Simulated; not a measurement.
# YbMn₂Si₂: which moments are parallel?

YbMn₂Si₂, tetragonal, space group I4/mmm (No. 139). Collinear spins, PBE+U. Arrows show the moments; their direction in space is only a way to draw them. Other atoms are drawn small. Thin lines mark a cell that repeats in the calculation.

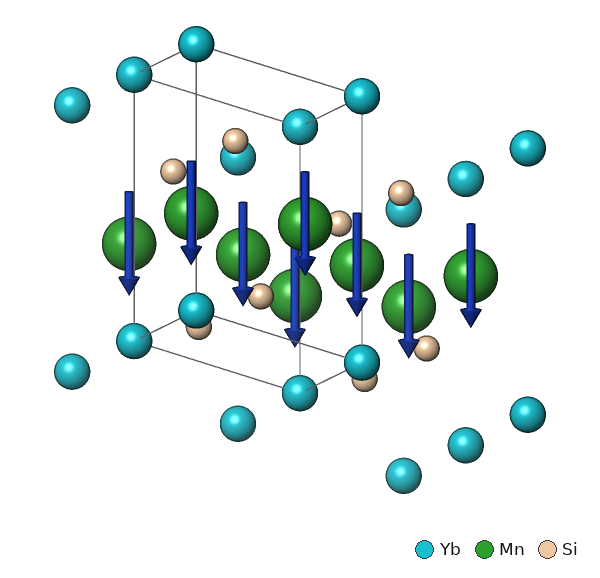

The Mn atoms carry 1.92 μB each, as the program attributes them to the atoms. All Mn moments point the same way: the order is ferromagnetic. Whether this order is the lowest in energy takes runs of other orders to tell.

Run time: 28 s on 4 threads of Arm Neoverse V2, shared host (SCF, PBE+U, spin-polarised, YbMn2Si2, 5 atoms, k-mesh 12×12×12, cutoff 420 eV).
